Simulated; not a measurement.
# Zr2Fe: structure and electronic properties, part 2 of 3

This session takes Zr2Fe and sets out to relax cell and atoms, compute bands, density of states and charges and compare with the cell as listed.

DFT PBEsol, scalar-relativistic, plane waves, PAW.

### Step 3. The relaxation

The input, input.yaml:

```yaml
crystal:
  lattice:
    - [-3.1925, 3.1925, 2.798]
    - [3.1925, -3.1925, 2.798]
    - [3.1925, 3.1925, -2.798]
  atoms:
    - { symbol: Zr, position: [0.6728, 0.1728, 0.8456] }
    - { symbol: Zr, position: [0.1728, 0.3272, 0.5] }
    - { symbol: Zr, position: [0.3272, 0.8272, 0.1544] }
    - { symbol: Zr, position: [0.8272, 0.6728, 0.5] }
    - { symbol: Fe, position: [0.25, 0.25, 0.0] }
    - { symbol: Fe, position: [0.75, 0.75, 0.0] }
basis:
  ecutwfc: 420
kpoints:
  mp_grid: { grid: [8, 8, 8] }
hamiltonian:
  xc: pbesol
scf:
  occupations: { method: gaussian, width: 0.1 }
output:
  forces: true
  stress: true
  eigenvalues: true
relax:
  adjacent_minimum: "off"
  f_tol: 0.005
  max_steps: 80
  cell: { stress_tol: 0.05 }
```

Launch:

```bash
$ dft run input.yaml --threads 1 --pin off --max-ram 2560MiB --backend cpu --events-out ev --progress --plain --runs-dir out
```

The log of the run:

```text
Warning: RAYON_NUM_THREADS=1 ignored (pool sized by the plan → 1); use --threads N
Engine: dft, aarch64-unknown-linux-gnu
Pseudopotentials: kind: paw
Pseudopotential: Zr, paw, valence charge 12, recommended cutoff 420 eV (normal), Zr.paw
Pseudopotential: Fe, paw, valence charge 16, recommended cutoff 420 eV (normal), Fe.paw
Functional definition: PBEsol
  exchange = pbesol_x
  correlation = pbesol_c
Crystal: 6 atoms, lattice volume = 114.069 Å³
Basis set: ecut = 420 eV, 2217 PW (Γ), exchange–correlation on 72×72×72 points (8 copies of the dense FFT grid, shifted against one another)
Bands: 48, of which v1, the nominal top of the filled ones, is band 40 counted from 1 (39 counted from 0)
Symmetry: 16 space group operations
Space group: I4/mcm (ITA 140), of the structure as read, at distance tolerance 4.8e-5 Å
k-points: 59 of 512
Non-local potential: Zr, projectors of the file, l = 0: 3, l = 1: 2, l = 2: 2, l = 3: 2
Non-local potential: Fe, projectors of the file, l = 0: 3, l = 1: 2, l = 2: 3, l = 3: 1
PAW form: soft (Blöchl's): semilocal exchange-correlation on the pseudo side does not see the compensation charge
PAW frozen core: Zr, regenerated for the run's functional, and the local potential with it (the file was generated under x = pbe(κ = 0.804, μ = 0.2195149727645171), c = pbe(β = 0.06672455060314922))
PAW frozen core: Fe, regenerated for the run's functional, and the local potential with it (the file was generated under x = pbe(κ = 0.804, μ = 0.2195149727645171), c = pbe(β = 0.06672455060314922))
PAW one-centre angular grid: Zr, 590 points (default); XC on 64 Gauss nodes
PAW one-centre angular grid: Fe, 590 points (default); XC on 64 Gauss nodes
Initial density: superposition of atomic densities (neutral atoms: chi_scale 0, normalization atom), corrected by the library's trained network
Initial wavefunctions: pseudopotential atomic-orbital guess
Functional: x = pbesol(κ = 0.804, μ = 0.12345679012345678), c = pbesol(β = 0.046)
SCF iter   1: F=—  HF=-25413.088728 eV  |F-HF|=—  |Δ(HF+E_count)|=         —  Δρ=2.56e-2  dr2=7.24e-1  ethr=1.77e-3  ⟨swp⟩=4.7  Hψ=9280  notcnv=0
preconditioner: auto → Kerker (q_TF=auto, 2.572 Å⁻¹)  [metal: Δε(μ)=0.011 eV  Ē_g=2.794 eV  σ=0.100 eV  W_gap=0.06  n_scr=34 (ndim 8)  ℏωp=19.7 eV  f_vac=0.000  D(μ)=7.52/eV (n_scr^D=70)]
SCF iter   2: F=—  HF=-25413.059099 eV  |F-HF|=—  |Δ(HF+E_count)|=   2.96e-2  Δρ=1.05e-2  dr2=1.27e-1  ethr=9.05e-4  ⟨swp⟩=2.0  Hψ=3617  notcnv=0  defer=74
SCF iter   3: F=—  HF=-25413.053366 eV  |F-HF|=—  |Δ(HF+E_count)|=   5.73e-3  Δρ=9.33e-4  dr2=9.06e-4  ethr=1.59e-4  ⟨swp⟩=1.3  Hψ=2790  notcnv=0  defer=74
SCF iter   4: F=—  HF=-25413.053360 eV  |F-HF|=—  |Δ(HF+E_count)|=   6.49e-6  Δρ=3.03e-4  dr2=1.03e-4  ethr=1.13e-6  ⟨swp⟩=2.0  Hψ=3470  notcnv=0  defer=74
SCF iter   5: F=—  HF=-25413.053345 eV  |F-HF|=—  |Δ(HF+E_count)|=   1.52e-5  Δρ=1.60e-4  dr2=8.65e-6  ethr=1.29e-7  ⟨swp⟩=2.2  Hψ=3947  notcnv=0  defer=74
SCF iter   6: F=—  HF=-25413.053338 eV  |F-HF|=—  |Δ(HF+E_count)|=   6.39e-6  Δρ=4.83e-5  dr2=2.12e-6  ethr=1.08e-8  ⟨swp⟩=2.0  Hψ=5114  notcnv=0  defer=74
SCF iter   7: F=—  HF=-25413.053338 eV  |F-HF|=—  |Δ(HF+E_count)|=   1.84e-7  Δρ=1.08e-5  dr2=1.09e-7  ethr=2.66e-9  ⟨swp⟩=1.0  Hψ=2756  notcnv=0  defer=74
SCF iter   8: F=-25413.053338 eV  HF=-25413.053338 eV  |F-HF|=1.47e-8  |Δ(HF+E_count)|=   5.81e-9  Δρ=4.16e-6  dr2=2.02e-8  ethr=1.25e-10  ⟨swp⟩=7.1  Hψ=8708  notcnv=0
SCF 1 converged in 8 iterations: F = -25413.053338 eV  dr2 = 2.02e-8
relax step   1: F+E_penalty+E_count = -25413.05333837 eV  Δ(F+E_penalty+E_count) = +0.000e0 eV  max|allowed force component| = 3.503e-1 eV/Å  Δτ_max = 0.0000 Å  P = -7.957 GPa  Ω = 114.069 Å³  (8 SCF iters, dr2 threshold 1.00e-7 eV, accepted)
Crystal: 6 atoms, lattice volume = 101.227 Å³
Basis set: ecut = 420 eV, 1993 PW (Γ), exchange–correlation on 72×72×72 points (8 copies of the dense FFT grid, shifted against one another)
Initial density: handed on by an earlier stage of this run
Initial wavefunctions: those handed on with the density
iter 1 solved again at ethr=3.70e-4 eV; its pass at ethr=3.10e-3 eV (dr2=2.96e-1 eV) is discarded
SCF iter   1: F=—  HF=-25413.099794 eV  |F-HF|=—  |Δ(HF+E_count)|=         —  Δρ=1.28e-2  dr2=2.94e-1  ethr=3.70e-4  ⟨swp⟩=1.0  Hψ=14813  notcnv=0
preconditioner: auto → Kerker (q_TF=auto, 2.623 Å⁻¹)  [metal: Δε(μ)=0.017 eV  Ē_g=13.615 eV  σ=0.100 eV  W_gap=0.09  n_scr=34 (ndim 8)  ℏωp=27.6 eV  f_vac=0.000  D(μ)=4.34/eV (n_scr^D=42)]
SCF iter   2: F=—  HF=-25413.053077 eV  |F-HF|=—  |Δ(HF+E_count)|=   4.67e-2  Δρ=7.92e-3  dr2=1.60e-1  ethr=3.68e-4  ⟨swp⟩=1.1  Hψ=2837  notcnv=0
SCF iter   3: F=—  HF=-25413.021688 eV  |F-HF|=—  |Δ(HF+E_count)|=   3.14e-2  Δρ=1.33e-3  dr2=5.11e-3  ethr=2.00e-4  ⟨swp⟩=2.3  Hψ=3843  notcnv=0
SCF iter   4: F=—  HF=-25413.020270 eV  |F-HF|=—  |Δ(HF+E_count)|=   1.42e-3  Δρ=4.50e-4  dr2=2.70e-4  ethr=6.39e-6  ⟨swp⟩=2.0  Hψ=3776  notcnv=0
SCF iter   5: F=—  HF=-25413.020231 eV  |F-HF|=—  |Δ(HF+E_count)|=   3.94e-5  Δρ=4.17e-4  dr2=1.85e-4  ethr=3.38e-7  ⟨swp⟩=2.0  Hψ=5198  notcnv=0
SCF iter   6: F=—  HF=-25413.020215 eV  |F-HF|=—  |Δ(HF+E_count)|=   1.54e-5  Δρ=9.11e-5  dr2=8.57e-6  ethr=2.31e-7  ⟨swp⟩=2.0  Hψ=3144  notcnv=0
SCF iter   7: F=-25413.020215 eV  HF=-25413.020215 eV  |F-HF|=2.08e-7  |Δ(HF+E_count)|=   4.50e-7  Δρ=2.20e-5  dr2=2.64e-7  ethr=7.50e-10  ⟨swp⟩=3.4  Hψ=10946  notcnv=0
the search or the solves at the SCF's close seem to have found levels that the self-consistency loop had missed (the run counts 1). By its estimate they hold under 1e-12 electrons; where the run keeps them, the occupations were computed again with them
SCF 2 converged in 7 iterations: F = -25413.020215 eV  dr2 = 2.64e-7
relax step   2: F+E_penalty+E_count = -25413.02021465 eV  Δ(F+E_penalty+E_count) = +3.312e-2 eV  max|allowed force component| = 5.461e-1 eV/Å  Δτ_max = 0.1116 Å  P = +10.958 GPa  Ω = 101.227 Å³  energy of the carried Pulay correction = +3.009e-3 eV  (7 SCF iters, dr2 threshold 6.00e-7 eV, rejected (line search))
Crystal: 6 atoms, lattice volume = 108.620 Å³
Basis set: ecut = 420 eV, 2113 PW (Γ), exchange–correlation on 72×72×72 points (8 copies of the dense FFT grid, shifted against one another)
iter 1 solved again at ethr=2.45e-4 eV; its pass at ethr=3.10e-3 eV (dr2=1.96e-1 eV) is discarded
SCF iter   1: F=—  HF=-25413.335078 eV  |F-HF|=—  |Δ(HF+E_count)|=         —  Δρ=8.37e-3  dr2=1.95e-1  ethr=2.45e-4  ⟨swp⟩=1.0  Hψ=13222  notcnv=0
preconditioner: auto → Kerker (q_TF=auto, 2.593 Å⁻¹)  [metal: Δε(μ)=0.005 eV  Ē_g=2.930 eV  σ=0.100 eV  W_gap=0.03  n_scr=34 (ndim 8)  ℏωp=20.2 eV  f_vac=0.000  D(μ)=6.90/eV (n_scr^D=70)]
SCF iter   2: F=—  HF=-25413.310585 eV  |F-HF|=—  |Δ(HF+E_count)|=   2.45e-2  Δρ=5.61e-3  dr2=9.61e-2  ethr=2.43e-4  ⟨swp⟩=1.0  Hψ=2832  notcnv=0
SCF iter   3: F=—  HF=-25413.294876 eV  |F-HF|=—  |Δ(HF+E_count)|=   1.57e-2  Δρ=7.00e-4  dr2=5.24e-4  ethr=1.20e-4  ⟨swp⟩=2.3  Hψ=3555  notcnv=0
SCF iter   4: F=—  HF=-25413.294770 eV  |F-HF|=—  |Δ(HF+E_count)|=   1.06e-4  Δρ=2.63e-4  dr2=8.86e-5  ethr=6.55e-7  ⟨swp⟩=2.0  Hψ=3837  notcnv=0
SCF iter   5: F=—  HF=-25413.294766 eV  |F-HF|=—  |Δ(HF+E_count)|=   3.99e-6  Δρ=1.89e-4  dr2=3.96e-5  ethr=1.11e-7  ⟨swp⟩=2.0  Hψ=3705  notcnv=0
SCF iter   6: F=—  HF=-25413.294766 eV  |F-HF|=—  |Δ(HF+E_count)|=   3.95e-8  Δρ=3.07e-5  dr2=1.01e-6  ethr=4.96e-8  ⟨swp⟩=2.0  Hψ=2975  notcnv=0
SCF iter   7: F=—  HF=-25413.294763 eV  |F-HF|=—  |Δ(HF+E_count)|=   3.00e-6  Δρ=1.35e-5  dr2=1.26e-7  ethr=1.27e-9  ⟨swp⟩=2.1  Hψ=3403  notcnv=0
SCF iter   8: F=—  HF=-25413.294763 eV  |F-HF|=—  |Δ(HF+E_count)|=   2.12e-8  Δρ=4.04e-6  dr2=1.34e-8  ethr=1.57e-10  ⟨swp⟩=2.1  Hψ=3916  notcnv=0
SCF iter   9: F=—  HF=-25413.294763 eV  |F-HF|=—  |Δ(HF+E_count)|=   1.54e-9  Δρ=8.02e-7  dr2=1.03e-9  ethr=1.68e-11  ⟨swp⟩=1.3  Hψ=2882  notcnv=0
SCF iter  10: F=-25413.294763 eV  HF=-25413.294763 eV  |F-HF|=1.09e-11  |Δ(HF+E_count)|=  1.46e-10  Δρ=1.01e-7  dr2=1.06e-11  ethr=1.00e-12  ⟨swp⟩=3.0  Hψ=10960  notcnv=0
the search or the solves at the SCF's close seem to have found levels that the self-consistency loop had missed (the run counts 1). By its estimate they hold under 1e-12 electrons; where the run keeps them, the occupations were computed again with them
SCF 3 converged in 10 iterations: F = -25413.294763 eV  dr2 = 1.06e-11
relax step   3: F+E_penalty+E_count = -25413.29476288 eV  Δ(F+E_penalty+E_count) = -2.414e-1 eV  max|allowed force component| = 1.562e-1 eV/Å  Δτ_max = 0.0315 Å  P = -1.541 GPa  Ω = 108.620 Å³  energy of the carried Pulay correction = +1.234e-3 eV  (10 SCF iters, accepted)
[... 12 lines left out ...]
relax step   4: F+E_penalty+E_count = -25413.28800802 eV  Δ(F+E_penalty+E_count) = +6.755e-3 eV  max|allowed force component| = 2.487e-1 eV/Å  Δτ_max = 0.0688 Å  P = -0.126 GPa  Ω = 108.495 Å³  energy of the carried Pulay correction = +1.263e-3 eV  (8 SCF iters, dr2 threshold 6.00e-7 eV, rejected (line search))
[... 15 lines left out ...]
relax step   5: F+E_penalty+E_count = -25413.31672254 eV  Δ(F+E_penalty+E_count) = -2.196e-2 eV  max|allowed force component| = 8.623e-3 eV/Å  Δτ_max = 0.0258 Å  P = +0.021 GPa  Ω = 107.760 Å³  energy of the carried Pulay correction = +1.434e-3 eV  (10 SCF iters, accepted)
[... 11 lines left out ...]
relax step   6: F+E_penalty+E_count = -25413.31675001 eV  Δ(F+E_penalty+E_count) = -2.747e-5 eV  max|allowed force component| = 1.567e-4 eV/Å  Δτ_max = 0.0013 Å  P = +0.003 GPa  Ω = 107.792 Å³  energy of the carried Pulay correction = +1.427e-3 eV  (6 SCF iters, dr2 threshold 4.65e-9 eV, accepted)
Initial wavefunctions: pseudopotential atomic-orbital guess (no wavefunctions were taken with the density)
iter 1 solved again at ethr=7.67e-7 eV; its pass at ethr=3.10e-3 eV (dr2=6.14e-4 eV) is discarded
SCF iter   1: F=—  HF=-25413.315575 eV  |F-HF|=—  |Δ(HF+E_count)|=         —  Δρ=1.64e-4  dr2=1.23e-6  ethr=7.67e-7  ⟨swp⟩=3.0  Hψ=15474  notcnv=0
eigensolver tolerance schedule: the retry pair's looser diagonalisation over-reported the residual by 499.61 of it (diagonalisation noise at 0.14 of the residual, at the tolerance the schedule requests for it); recorded, not acted on — ethr = c·dr2/N_el stays at c = 1.0e-1
preconditioner: auto → Kerker (q_TF=auto, 2.596 Å⁻¹)  [metal: Δε(μ)=0.009 eV  Ē_g=3.011 eV  σ=0.100 eV  W_gap=0.05  n_scr=34 (ndim 8)  ℏωp=20.2 eV  f_vac=0.000  D(μ)=5.70/eV (n_scr^D=54)]
SCF iter   2: F=—  HF=-25413.315571 eV  |F-HF|=—  |Δ(HF+E_count)|=   3.43e-6  Δρ=8.61e-5  dr2=6.34e-7  ethr=1.53e-9  ⟨swp⟩=2.3  Hψ=4701  notcnv=0
SCF iter   3: F=—  HF=-25413.315572 eV  |F-HF|=—  |Δ(HF+E_count)|=   8.28e-7  Δρ=5.35e-6  dr2=1.89e-8  ethr=7.92e-10  ⟨swp⟩=1.0  Hψ=2832  notcnv=0
SCF iter   4: F=—  HF=-25413.315572 eV  |F-HF|=—  |Δ(HF+E_count)|=   3.79e-9  Δρ=1.52e-6  dr2=2.54e-9  ethr=2.36e-11  ⟨swp⟩=2.0  Hψ=3352  notcnv=0
SCF iter   5: F=—  HF=-25413.315572 eV  |F-HF|=—  |Δ(HF+E_count)|=  4.98e-10  Δρ=8.10e-7  dr2=8.53e-10  ethr=3.18e-12  ⟨swp⟩=1.1  Hψ=2835  notcnv=0
SCF iter   6: F=-25413.315572 eV  HF=-25413.315572 eV  |F-HF|=3.64e-12  |Δ(HF+E_count)|=  3.64e-11  Δρ=7.60e-8  dr2=5.63e-12  ethr=1.00e-12  ⟨swp⟩=3.0  Hψ=9314  notcnv=0
SCF 7 converged in 6 iterations: F = -25413.315572 eV  dr2 = 5.63e-12
relax step   7: F+E_penalty+E_count = -25413.31557204 eV  Δ(F+E_penalty+E_count) = +1.178e-3 eV  max|allowed force component| = 2.693e-4 eV/Å  Δτ_max = 0.0000 Å  P = -0.003 GPa  Ω = 107.792 Å³  stress off target by 8.46e-3 GPa  SCF on the basis re-selected at this cell (its energy is not comparable with the rows above)  (6 SCF iters)
basis re-selected at this cell: Δ(F+E_penalty+E_count) = +1.178e-3 eV, ΔP = -0.006 GPa vs the last step (what re-selecting the basis moved, of the pressure what is left beyond the Pulay correction that the steps carried, after the strain that the cell walked since its last selection, with what the two solves' SCF thresholds leave and, on support functions, any second-order correction that the steps lacked; it is no measure of the basis error at this ecutwfc). This SCF's stress stands 8.46e-3 GPa from its target on what of the cell is left free (relax.cell.stress_tol is 5.00e-2 GPa) and its largest allowed force component is 2.69e-4 eV/Å (relax.f_tol is 5.00e-3 eV/Å): within both
SCF converged after 6 iterations
Free energy (F): -25413.315572 eV
Harris-Foulkes:  -25413.315572 eV  (|F-HF|=3.64e-12)
Internal energy: -25413.287051 eV  (E = F + TS)
E sigma→0 (E₀):  -25413.301312 eV
Entropy (-TS):   -0.028521 eV (-4.753 meV/atom)
Fermi energy:    15.742459 eV
--- Per-component energies (eV) ---
  E_band       = -787.870493
  E_kinetic    = 2053.856288
  E_local      = -8017.944715  (includes V_loc(G=0)·N_el)
  E_nonlocal   = 760.439689
  E_hartree    = 3205.151166
  E_xc         = -881.283244
  E_vxc        = -1071.163232  (∫ρ·V_xc dr)
  E_paw        = -14270.132350  (= ΣΔE_a)
  E_vpaw       = -923.362824  (= ΣTr[D̂ρ^β])
  E_aug_tail   = 0.001766  (compensation charges beyond the density's cutoff)
  E_ewald      = -8264.396936
  E_core_change = 1.021285  (= ΣΔE_core)
  E_smearing   = -0.028521  (= −TS)
  E_closure    = -0.000000  (closes the sum)
  Σ components = -25413.315572   (vs F -25413.315572, Δ=0.00e0)
--- Forces (eV/Å), atoms counted from 1 ---
  atom   1  Zr    -0.00026935    -0.00026935     0.00000000
  atom   2  Zr     0.00026935    -0.00026935     0.00000000
  atom   3  Zr     0.00026935     0.00026935    -0.00000000
  atom   4  Zr    -0.00026935     0.00026935    -0.00000000
  atom   5  Fe     0.00000000    -0.00000000     0.00000000
  atom   6  Fe    -0.00000000    -0.00000000    -0.00000000
  max |Σ_I F_I| component: 4.04e-17 eV/Å
--- Stress (GPa, compression-positive) ---
       -0.008459      -0.000000      -0.000000
       -0.000000      -0.008459       0.000000
       -0.000000       0.000000       0.006768
  P = ⅓ Tr σ = -0.0034 GPa (-0.034 kbar)
--- Band table (eV; the first three rows and the last of 59) ---
  k-point 0: bands = ["-70.4114", "-70.4054", "-36.6691", "-36.6691", "-36.6612", "-36.6612", "-36.5968", "-36.5226", "-32.5136", "-32.3944", "-32.3453", "-32.3453", "-10.9575", "-10.8086", "-10.8086", "-10.7377", "-10.7377", "-10.6424", "-10.5551", "-10.2929", "-10.2302", "-10.2006", "-10.2006", "-10.1854", "9.5211", "12.1786", "12.3867", "13.0859", "13.0859", "13.2083", "13.7929", "14.1546", "14.1559", "14.7383", "14.7870", "14.7870", "15.4716", "15.4716", "15.9218", "16.6500", "16.6500", "16.7870", "16.8396", "16.8549", "16.8549", "16.8802", "17.2759", "17.4537"]
  k-point 1: bands = ["-70.4114", "-70.4054", "-36.6698", "-36.6690", "-36.6612", "-36.6611", "-36.5971", "-36.5226", "-32.5069", "-32.3967", "-32.3486", "-32.3449", "-10.9432", "-10.8170", "-10.8110", "-10.7550", "-10.7341", "-10.6155", "-10.5172", "-10.2834", "-10.2744", "-10.2428", "-10.1892", "-10.1862", "9.6958", "12.2682", "12.3179", "13.1826", "13.1913", "13.2729", "13.7230", "13.9503", "14.1508", "14.7952", "14.8147", "14.9025", "15.3422", "15.7282", "15.8029", "16.2482", "16.4467", "16.5483", "16.6170", "16.7703", "16.8977", "17.1331", "17.2878", "17.7159"]
  k-point 2: bands = ["-70.4114", "-70.4054", "-36.6715", "-36.6689", "-36.6612", "-36.6609", "-36.5977", "-36.5226", "-32.4887", "-32.4029", "-32.3580", "-32.3440", "-10.8969", "-10.8362", "-10.8167", "-10.7731", "-10.7107", "-10.5544", "-10.4531", "-10.3541", "-10.3521", "-10.2606", "-10.1994", "-10.1891", "10.1880", "12.2531", "12.5040", "13.3425", "13.3557", "13.4761", "13.4762", "13.7164", "14.1636", "14.8141", "14.8825", "15.1064", "15.1989", "15.4503", "15.6518", "16.0081", "16.1478", "16.2299", "16.4677", "16.5576", "16.9392", "17.0674", "17.3631", "18.1574"]
  k-point 58: bands = ["-70.4114", "-70.4054", "-36.6735", "-36.6735", "-36.6607", "-36.6607", "-36.6005", "-36.5225", "-32.4145", "-32.4145", "-32.4064", "-32.3418", "-11.0229", "-10.9849", "-10.8486", "-10.6926", "-10.6714", "-10.6714", "-10.4266", "-10.2439", "-10.2439", "-10.2433", "-10.2033", "-10.2033", "12.7265", "12.7944", "12.8459", "12.8459", "13.2432", "14.0423", "14.0968", "14.1532", "14.1532", "14.2988", "14.3073", "14.3860", "14.3860", "14.9204", "15.1397", "15.8101", "15.8101", "16.0768", "16.1630", "17.1248", "17.1248", "17.5330", "17.7963", "17.9646"]
--- Relaxed structure (6 steps of the walk, 4 accepted, 1 SCFs on fresh bases) ---
  F+E_penalty+E_count = -25413.31557204 eV   max|allowed force component| = 2.693e-4 eV/Å   (the final SCF, on the basis selected at the relaxed cell)
  cell:  # Å, volume = 107.7919 Å³
    - [-3.089871337206376, 3.089871337206376, 2.8225750103903664]
    - [3.089871337206376, -3.089871337206376, 2.8225750103903664]
    - [3.089871337206376, 3.089871337206376, -2.8225750103903664]
  atoms:
    - { symbol: Zr, position: [0.6792885893027354, 0.17928858930273556, 0.8585771786054711] }
    - { symbol: Zr, position: [0.17928858930273556, 0.3207114106972644, 0.49999999999999994] }
    - { symbol: Zr, position: [0.3207114106972645, 0.8207114106972645, 0.14142282139452877] }
    - { symbol: Zr, position: [0.8207114106972646, 0.6792885893027356, 0.49999999999999994] }
    - { symbol: Fe, position: [0.25000000000000006, 0.25000000000000006, -8.207220830613315e-20] }
    - { symbol: Fe, position: [0.7500000000000001, 0.7500000000000001, -8.207220830613315e-20] }
```

Run time: 2.2 min. Hardware: 1 thread of Arm Neoverse V2, shared host; peak memory 0.55 GiB.

Step by step:

```
step  E - E(step 1) (eV/cell)  largest force component (eV/Å)  pressure (GPa)  volume (Å³)
   1                   0.0000                          0.3503           -7.96       114.07
   2                   0.0331                          0.5461           10.96       101.23
   3                  -0.2414                          0.1562           -1.54       108.62
   4                  -0.2347                          0.2487           -0.13       108.49
   5                  -0.2634                          0.0086            0.02       107.76
   6                  -0.2634                          0.0002            0.00       107.79
   7                  -0.2622                          0.0003            0.00       107.79
```

Step 1 is the start. Step 7 repeats the geometry before it on a plane-wave basis chosen anew for that cell, so its energy need not be comparable with the rows above. Steps 2, 4 were tried and not accepted.

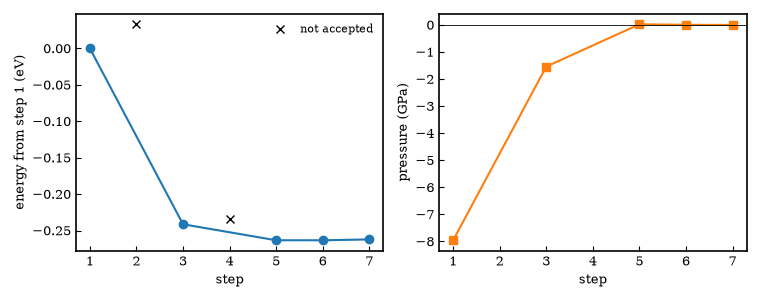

Energy and pressure along the relaxation.

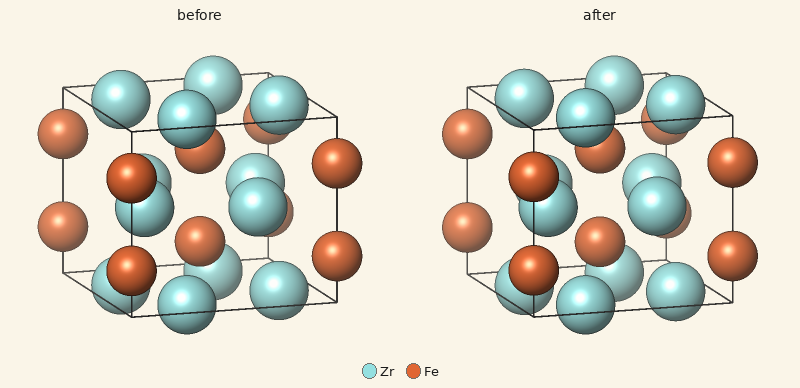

Before and after, at one scale.

Lengths and angles in the start's conventional setting:

|  | before | after | change |
| --- | --- | --- | --- |
| a (Å) | 6.385 | 6.180 | -3.2 % |
| b (Å) | 6.385 | 6.180 | -3.2 % |
| c (Å) | 5.596 | 5.645 | +0.9 % |
| volume (Å³/atom) | 19.01 | 17.97 | -5.5 % |
| shortest distance (Å) | 2.746 | 2.673 | -2.6 % |
| space group (0.01 Å) | I4/mcm | I4/mcm | same |

The run keeps the 16 symmetry operations of the start, so it could not have lowered the symmetry.

(Part 2 of 3 ends here.)
